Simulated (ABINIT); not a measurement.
# CdSe (Cadmoselite): a self-consistent loop beyond G0W0, cycle by cycle, part 3 of 3

Wanted: G0W0 and self-consistent gaps of CdSe (Cadmoselite), with the cost of the cycles.

ABINIT 10.8.3; PBE and many-body steps on it, plane waves. Known limits of the many-body steps: not at the basis limit; mesh may overstate the screening; no spin-orbit coupling; coarse k mesh.

So far. Step 10 (evGW, cycle 1): Against G0W0 in ABINIT (3×3×2 mesh, 118 bands, screening to 106.1 eV, Godby-Needs plasmon pole), the gap moves by +0.184 eV. Step 13 (evGW, cycle 2): Against the cycle before, the gap moves by +0.013 eV.

The database entry behind the starting cell differs from later determinations by our own check (inner coordinate of an old entry), so it need not match the best structure at ambient conditions.

### Step 15. Screening, 3×3×2 mesh, 118 bands, screening to 106.1 eV

This step: RPA screening on PBE from quasiparticle energies, plane waves, norm-conserving pseudopotentials.

run.abi

```
acell 3*1.0 Angstrom
rprim 
  4.300000000016 -0.000000000004 0.000000000000
  -2.150000000005 3.723909236288 0.000000000000
  0.000000000000 0.000000000000 7.020000000000
ntypat 2
znucl 48 34
natom 4
typat 1 1 2 2
xred 
  0.333333333333 0.666666666667 0.000000000000
  0.666666666667 0.333333333333 0.500000000000
  0.333333333333 0.666666666667 0.385000000000
  0.666666666667 0.333333333333 0.885000000000
pp_dirpath "pseudos"
pseudos "Cd.upf, Se.upf"
ecut 48
ngkpt 3 3 2
nshiftk 1
shiftk 0 0 0
kptopt 1
chksymbreak 0
istwfk *1
occopt 1
irdwfk 1
optdriver 3
nband 118
ecuteps 3.9
inclvkb 2
awtr 1
symchi 1
irdqps 1
gwcalctyp 10
nqptdm 5
qptdm 
  0.3333333333 0.0000000000 0.0000000000
  0.3333333333 0.3333333333 0.0000000000
  0.0000000000 0.0000000000 0.5000000000
  0.3333333333 0.0000000000 0.5000000000
  0.3333333333 0.3333333333 0.5000000000
indata_prefix "in"
outdata_prefix "out"
tmpdata_prefix "tmp"
```

mrgscr.stdin

```
2
merged
q0_SCR
out_SCR
1
```

Started as:

```sh
> OMP_NUM_THREADS=1 mpirun -n 8 abinit run.abi > log; mrgscr < mrgscr.stdin
```

Numbers of over 12 decimals in the logs are rounded to 6 here.

The log of the run:

```text
.Version 10.8.3 of ABINIT. v10.8.2 released Aug 2026.

 Symmetries : space group P6_3 m c (#186); Bravais hP (primitive hexag.)
[... echo of the input left out ...]
== DATASET  1 ==================================================================
-   mpi_nproc: 8, omp_nthreads: 1 (-1 if OMP is not activated)

--- !DatasetInfo
iteration_state: {dtset: 1, }
dimensions: {natom: 4, nkpt: 6, mband: 118, nsppol: 1, nspinor: 1, nspden: 1, mpw: 12066, }
cutoff_energies: {ecut:  48.0, pawecutdg:  -1.0, }
[...]
q-point number  1        q = ( 0.333333, 0.000000, 0.000000) [r.l.u.]
--------------------------------------------------------------------------------
[... chi0 elements left out ...]
  Average fulfillment of the sum rule on Im[epsilon] for q-point    2 :     33.12  [%]

--------------------------------------------------------------------------------
  q-point number  2        q = ( 0.333333, 0.333333, 0.000000) [r.l.u.]
--------------------------------------------------------------------------------
[... chi0 elements left out ...]
  Average fulfillment of the sum rule on Im[epsilon] for q-point    3 :     31.24  [%]

 [... 3 further q-points ...]
```

Run time: 23 s. Hardware: 8 MPI ranks of Intel Xeon Platinum 8488C (Sapphire Rapids), shared host; peak memory 3.1 GiB; 3 min of CPU time.

Numbers from this step:

```
plasma frequency                    : 32.85 eV
plane waves in the screening matrix : 287
```

This screening reads the quasiparticle levels of the cycle before.

### Step 16. evGW, cycle 3

This step: evGW on PBE, plane waves, norm-conserving pseudopotentials.

Edit run.abi of step 15 so:

```diff
@@ -25,12 +25,10 @@
 irdwfk 1
-optdriver 3
+optdriver 4
 nband 118
-ecuteps 3.9
-inclvkb 2
-awtr 1
-symchi 1
-irdqps 1
 gwcalctyp 10
-nqptdm 5
-qptdm 
+ecutsigx 48
+symsigma 1
+nkptgw 6
+kptgw 
+  0.0000000000 0.0000000000 0.0000000000
   0.3333333333 0.0000000000 0.0000000000
@@ -40,2 +38,13 @@
   0.3333333333 0.3333333333 0.5000000000
+bdgw 
+  29 52
+  29 52
+  29 52
+  29 52
+  29 52
+  29 52
+ecuteps 3.9
+irdscr 1
+ppmodel 1
+irdqps 1
 indata_prefix "in"
```

Started as:

```sh
> OMP_NUM_THREADS=1 mpirun -n 8 abinit run.abi > log
```

The log of the run:

```text
.Version 10.8.3 of ABINIT. v10.8.2 released Aug 2026.

 Symmetries : space group P6_3 m c (#186); Bravais hP (primitive hexag.)
[... echo of the input left out ...]
== DATASET  1 ==================================================================
-   mpi_nproc: 8, omp_nthreads: 1 (-1 if OMP is not activated)

--- !DatasetInfo
iteration_state: {dtset: 1, }
dimensions: {natom: 4, nkpt: 6, mband: 118, nsppol: 1, nspinor: 1, nspden: 1, mpw: 12066, }
cutoff_energies: {ecut:  48.0, pawecutdg:  -1.0, }
[...]
.  kptgw no:  4; Maximum DeltaE = (   0.001   0.000) for band index:  2
.  kptgw no:  5; Maximum DeltaE = (  -0.000  -0.001) for band index: 11
.  kptgw no:  6; Maximum DeltaE = (   0.001  -0.001) for band index:  2

== END DATASET(S) ==============================================================
================================================================================

 -outvars: echo values of variables after computation  --------
           etotal      0.0000000000E+00
            nband         118
             nkpt           6
          spgroup         186
 [... the other variables as echoed above ...]

 Calculation completed.
```

Wall time 1.8 min (8 MPI ranks); peak memory 6.8 GiB; 14 min of CPU time.

Numbers from this step:

| Item | Value |
| --- | --- |
| quasiparticle gap on the mesh | 1.427 eV |
| gap of the density functional on the mesh | 0.7010 eV |
| k of the valence top | 0, 0, 0 |
| k of the conduction bottom | 0, 0, 0 |
| least direct quasiparticle gap on the computed points | 1.427 eV |

Against the cycle before, the gap moves by +0.001 eV.

### Step 17. The runs together

Times are wall times on 8 MPI ranks of Intel Xeon Platinum 8488C (Sapphire Rapids), shared host, good to a factor of about two. A run's time includes the screening step that it read.

| run | mesh | bands | screening cutoff (eV) | DFT gap (eV) | gap on the mesh (eV) | direct (eV) | ε∞ used | time |
| --- | --- | --- | --- | --- | --- | --- | --- | --- |
| G0W0 | 3×3×2 | 118 | 106.1 | 0.701 | 1.229 | 1.229 | 45.19 | 54 s |
| evGW0, cycle 1 | 3×3×2 | 118 | 106.1 | 0.701 | 1.311 | 1.311 | 45.19 | 2.5 min |
| evGW0, cycle 2 | 3×3×2 | 118 | 106.1 | 0.701 | 1.286 | 1.286 | 45.19 | 2.6 min |
| evGW0, cycle 3 | 3×3×2 | 118 | 106.1 | 0.701 | 1.284 | 1.284 | 45.19 | 2.6 min |
| evGW, cycle 1 | 3×3×2 | 118 | 106.1 | 0.701 | 1.413 | 1.413 | 25.02 | 2.7 min |
| evGW, cycle 2 | 3×3×2 | 118 | 106.1 | 0.701 | 1.426 | 1.426 | 23.13 | 2.7 min |
| evGW, cycle 3 | 3×3×2 | 118 | 106.1 | 0.701 | 1.427 | 1.427 | 22.96 | 2.7 min |

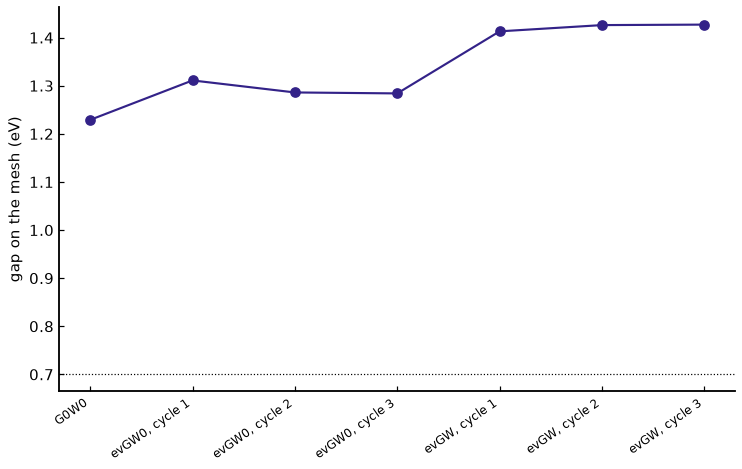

The gap through the cycles; the dotted line is the starting gap.

### Step 18. Results

```yaml
g0w0: 1.229 eV
evgw0_cycle_1: 1.311 eV
evgw0_cycle_2: 1.286 eV
evgw0_cycle_3: 1.284 eV
evgw_cycle_1: 1.413 eV
evgw_cycle_2: 1.426 eV
evgw_cycle_3: 1.427 eV
known_limits: not at the basis limit; mesh may overstate the screening; no spin-orbit coupling; coarse k mesh
```

What this shows: Only the bands that the input lists are updated; the others, empty or deep, keep the functional's energies or take a rigid shift. The evGW loop starts from the last levels of evGW0, so its cycles and time come on top of those. evGW0 ends at 1.28 eV, +0.06 eV from G0W0, after 3 cycles that took 5.3 min beside the first screening; the last moved the gap by 0.002 eV. evGW ends at 1.43 eV, +0.20 eV from G0W0, after 3 cycles that took 8.2 min beside the first screening; the last moved the gap by 0.001 eV. The first cycle of evGW0 takes the full correction, without the factor Z, so it overshoots the one-shot value. Bands and cutoff are finite, so the gap is not at the basis limit. The miss can reach some tenths of an eV and take either sign; the mesh is an error of its own. The 3×3×2 mesh is coarse for this cell, which bears on the long-range parts of exchange and screening. For the PBE start: The RPA ε∞ on this mesh reaches over 25; with a narrow direct gap a coarse mesh can overstate it, and the correction is then too small. In the updated screening the q = 0 part is built from Kohn-Sham bands under a rigid shift, the other q from the quasiparticle levels. The many-body steps are scalar-relativistic: spin-orbit coupling is not in them.

[Paths, hosts, dates, memory and timing lines, banners, echoed tables and standing remarks are left out of the program output.]

[Logs are printed without paths, hosts, clocks, repeated set-up lines and the standing remarks that a program may print on its own settings, such as how far it seeks lower states.]

[Runs of the session that timed out or met a known fault of the program may be left out.]

[Hosts, paths, dates, database ids (printed as entryN), source tags and the programs' standing remarks are cut or masked in the printed files.]

[G0W0 gaps are taken among the corrected bands and points alone; a level outside them can change the order at an edge.]

[Where the unnamed code stands beside ABINIT at settings called matched, ABINIT's density can come from a denser mesh and the files from another edition; pairs whose starting gaps differed by over 0.03 eV were left out, so agreement reads better than it is.]
